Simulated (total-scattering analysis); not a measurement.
# Coordination and bond angles in liquid Si

The sample is liquid Si at 1800 K, 600 atoms in a periodic box. The method: classical molecular dynamics, modified Tersoff potential (Kumagai, Izumi, Hara and Sakai, Comput. Mater. Sci. 39, 457 (2007)). The density is 2.40 g/cm³, the mean pressure −1.5 GPa at fixed volume. All curves are averages over 8.4 ps. How it was made: 600 atoms placed at random at 2.4 g/cm³, melted at 2600 K for 8 ps, cooled at 50 K/ps.

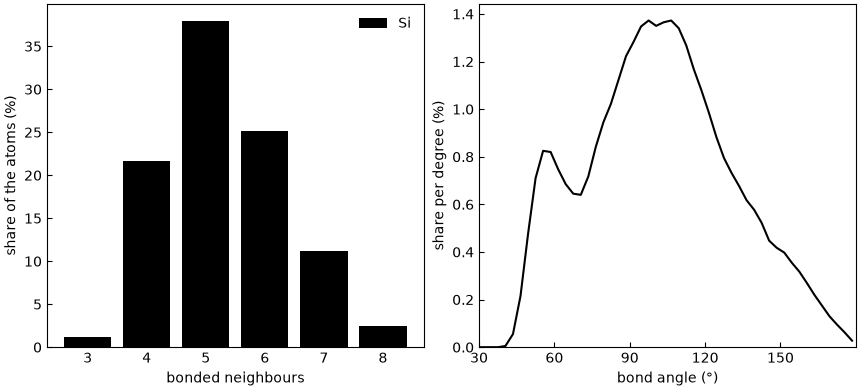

Two atoms count as bonded up to 3.04 Å for Si–Si, the first minimum of their pair function. 38 % of the Si atoms have five neighbours (5.32 on average). The angles between two bonds at an atom cluster around 57° and 98°. An angle near 60° belongs to three atoms that are all neighbours of one another, as in dense packings.

Cost of the run (LAMMPS, dynamics of 91728 steps in all, Si, 600 atoms): 4.2 min of wall time on 1 thread of Arm Neoverse V2, shared host.
